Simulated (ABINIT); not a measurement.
# Beyond one shot: PtS2 (P-3m1), part 4 of 4

How far does self-consistency move the gap of PtS2 (P-3m1)?

ABINIT 10.8.3; LDA and many-body steps on it, plane waves. Known limits of the many-body steps: not at the basis limit; no spin polarisation; d states lean on the start; no spin-orbit coupling; coarse k mesh.

So far. Step 20 (QSGW, cycle 6): Against the cycle before, the gap moves by +0.017 eV.

## 22. Screening, 3×3×2 mesh, 61 bands, screening to 108.8 eV

This step: RPA screening on LDA from quasiparticle energies and orbitals, plane waves, norm-conserving pseudopotentials.

run.abi reads:

```
acell 3*1.0 Angstrom
rprim 
  3.548742189349 0.000000000014 0.000000000000
  -1.774371094686 3.073300887451 0.000000000000
  0.000000000000 0.000000000000 5.597066540000
ntypat 2
znucl 78 16
natom 3
typat 1 2 2
xred 
  0.000000000000 0.000000000000 0.000000000000
  0.666666666667 0.333333333333 0.779664060000
  0.333333333333 0.666666666667 0.220335940000
pp_dirpath "pseudos"
pseudos "Pt.upf, S.upf"
ecut 34
ngkpt 3 3 2
nshiftk 1
shiftk 0 0 0
kptopt 1
chksymbreak 0
istwfk *1
occopt 1
irdwfk 1
optdriver 3
nband 61
ecuteps 4
inclvkb 2
awtr 1
symchi 1
irdqps 1
gwcalctyp 28
nqptdm 5
qptdm 
  0.3333333333 0.0000000000 0.0000000000
  0.3333333333 0.3333333333 0.0000000000
  0.0000000000 0.0000000000 0.5000000000
  0.3333333333 0.0000000000 0.5000000000
  0.3333333333 0.3333333333 0.5000000000
indata_prefix "in"
outdata_prefix "out"
tmpdata_prefix "tmp"
```

mrgscr.stdin reads:

```
2
merged
q0_SCR
out_SCR
1
```

On the command line:

```
> OMP_NUM_THREADS=1 mpirun -n 8 abinit run.abi > log; mrgscr < mrgscr.stdin
```

Numbers of over 12 decimals in the logs are rounded to 6 here.

The log of the run:

```text
.Version 10.8.3 of ABINIT. v10.8.2 released Aug 2026.

 Symmetries : space group P-3 m 1 (#164); Bravais hP (primitive hexag.)
[... echo of the input left out ...]
== DATASET  1 ==================================================================
-   mpi_nproc: 8, omp_nthreads: 1 (-1 if OMP is not activated)

--- !DatasetInfo
iteration_state: {dtset: 1, }
dimensions: {natom: 3, nkpt: 6, mband: 61, nsppol: 1, nspinor: 1, nspden: 1, mpw: 3915, }
cutoff_energies: {ecut:  34.0, pawecutdg:  -1.0, }
[...]
q-point number  1        q = ( 0.333333, 0.000000, 0.000000) [r.l.u.]
--------------------------------------------------------------------------------
[... chi0 elements left out ...]
  Average fulfillment of the sum rule on Im[epsilon] for q-point    2 :     66.58  [%]

--------------------------------------------------------------------------------
  q-point number  2        q = ( 0.333333, 0.333333, 0.000000) [r.l.u.]
--------------------------------------------------------------------------------
[... chi0 elements left out ...]
  Average fulfillment of the sum rule on Im[epsilon] for q-point    3 :     60.97  [%]

 [... 3 further q-points ...]
```

It took 4.6 s on 8 MPI ranks of Arm Neoverse V1, shared host; peak memory 0.89 GiB.

Numbers from this step:

| Property | Result |
| --- | --- |
| plasma frequency | 26.03 eV |
| plane waves in the screening matrix | 147 |

This screening reads the quasiparticle levels of the cycle before.

## 23. QSGW, cycle 7

This step: QSGW on LDA, plane waves, norm-conserving pseudopotentials.

run.abi: that of step 22 with these lines changed.

```diff
@@ -24,12 +24,10 @@
 irdwfk 1
-optdriver 3
+optdriver 4
 nband 61
-ecuteps 4
-inclvkb 2
-awtr 1
-symchi 1
-irdqps 1
 gwcalctyp 28
-nqptdm 5
-qptdm 
+ecutsigx 34
+symsigma 0
+nkptgw 6
+kptgw 
+  0.0000000000 0.0000000000 0.0000000000
   0.3333333333 0.0000000000 0.0000000000
@@ -39,2 +37,14 @@
   0.3333333333 0.3333333333 0.5000000000
+bdgw 
+  7 21
+  7 21
+  7 21
+  7 21
+  7 21
+  7 21
+ecuteps 4
+irdscr 1
+ppmodel 1
+irdqps 1
+rhoqpmix 0.3
 indata_prefix "in"
```

On the command line:

```
> OMP_NUM_THREADS=1 mpirun -n 8 abinit run.abi > log
```

The log of the run:

```text
.Version 10.8.3 of ABINIT. v10.8.2 released Aug 2026.

 Symmetries : space group P-3 m 1 (#164); Bravais hP (primitive hexag.)
[... echo of the input left out ...]
== DATASET  1 ==================================================================
-   mpi_nproc: 8, omp_nthreads: 1 (-1 if OMP is not activated)

--- !DatasetInfo
iteration_state: {dtset: 1, }
dimensions: {natom: 3, nkpt: 6, mband: 61, nsppol: 1, nspinor: 1, nspden: 1, mpw: 3915, }
cutoff_energies: {ecut:  34.0, pawecutdg:  -1.0, }
[...]
.  kptgw no:  4; Maximum DeltaE = (  -0.001  -0.000) for band index: 15
.  kptgw no:  5; Maximum DeltaE = (  -0.008   0.000) for band index: 14
.  kptgw no:  6; Maximum DeltaE = (  -0.019  -0.007) for band index: 13

== END DATASET(S) ==============================================================
================================================================================

 -outvars: echo values of variables after computation  --------
           etotal      0.0000000000E+00
            nband          61
             nkpt           6
          spgroup         164
 [... the other variables as echoed above ...]

 Calculation completed.
```

Wall time 14 s (8 MPI ranks); peak memory 1.6 GiB; 1.9 min of CPU time.

Numbers from this step:

- quasiparticle gap on the mesh: 2.541 eV
- gap of the density functional on the mesh: 1.450 eV
- k of the valence top: 0, 0, 0
- k of the conduction bottom: 0.3333, 0.3333, 0
- least direct quasiparticle gap on the computed points: 3.489 eV

Against the cycle before, the gap moves by −0.005 eV.

## 24. Side by side

Times are wall times on 8 MPI ranks of Arm Neoverse V1, shared host, good to a factor of about two. A run's time includes the screening step that it read.

```tsv
run	mesh	bands	screening cutoff (eV)	DFT gap (eV)	gap on the mesh (eV)	direct (eV)	ε∞ used	time
G0W0	3×3×2	61	108.8	1.450	2.519	3.093	9.39	9.5 s
QSGW, cycle 1	3×3×2	61	108.8	1.450	2.850	3.303	9.39	20 s
QSGW, cycle 2	3×3×2	61	108.8	1.450	2.695	3.548	7.73	23 s
QSGW, cycle 3	3×3×2	61	108.8	1.450	2.533	3.496	7.53	22 s
QSGW, cycle 4	3×3×2	61	108.8	1.450	2.499	3.472	7.55	23 s
QSGW, cycle 5	3×3×2	61	108.8	1.450	2.529	3.482	7.58	23 s
QSGW, cycle 6	3×3×2	61	108.8	1.450	2.546	3.491	7.58	23 s
QSGW, cycle 7	3×3×2	61	108.8	1.450	2.541	3.489	7.57	23 s
```

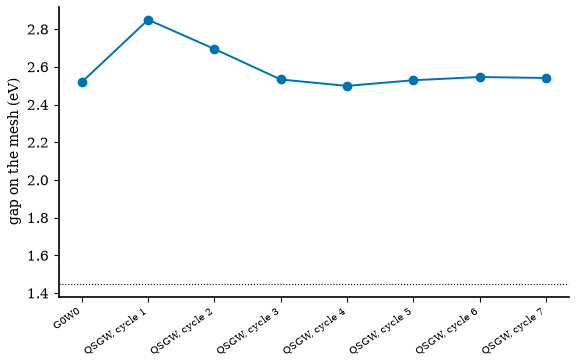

The gap through the cycles; the dotted line is the starting gap.

## 25. What came out

- G0W0: 2.519 eV
- QSGW, cycle 1: 2.850 eV
- QSGW, cycle 2: 2.695 eV
- QSGW, cycle 3: 2.533 eV
- QSGW, cycle 4: 2.499 eV
- QSGW, cycle 5: 2.529 eV
- QSGW, cycle 6: 2.546 eV
- QSGW, cycle 7: 2.541 eV
- known limits: not at the basis limit; no spin polarisation; d states lean on the start; no spin-orbit coupling; coarse k mesh

What this shows: Only the bands that the input lists are updated; the others, empty or deep, keep the functional's energies or take a rigid shift. QSGW ends at 2.54 eV, +0.02 eV from G0W0, after 7 cycles that took 2.5 min beside the first screening; the last moved the gap by 0.005 eV. The first cycle of QSGW takes the full correction, without the factor Z, so it overshoots the one-shot value. Bands and cutoff are finite, so the gap is not at the basis limit. The miss can reach some tenths of an eV and take either sign; the mesh is an error of its own. A denser mesh or path gives a starting gap of 1.17 eV: the GW mesh misses a band edge, so its gaps are not the fundamental one. The 3×3×2 mesh is coarse for this cell, which bears on the long-range parts of exchange and screening. In the updated screening the q = 0 part is built from Kohn-Sham bands under a rigid shift, the other q from the quasiparticle levels. The runs have no spin polarisation. For a closed low-spin shell that is the natural state; where a d or f shell is open it is a constraint, and the gap is then not the crystal's own. With d states at the gap, one-shot GW leans hard on its start. The many-body steps are scalar-relativistic: spin-orbit coupling is not in them.

[Paths, hosts, dates, memory and timing lines, banners, echoed tables and standing remarks are left out of the program output.]

[Logs are printed without paths, hosts, clocks, repeated set-up lines and the standing remarks that a program may print on its own settings, such as how far it seeks lower states.]

[Runs of the session that timed out or met a known fault of the program may be left out.]

[Hosts, paths, dates, database ids (printed as entryN), source tags and the programs' standing remarks are cut or masked in the printed files.]

[G0W0 gaps are taken among the corrected bands and points alone; a level outside them can change the order at an edge.]

[Where the unnamed code stands beside ABINIT at settings called matched, ABINIT's density can come from a denser mesh and the files from another edition; pairs whose starting gaps differed by over 0.03 eV were left out, so agreement reads better than it is.]
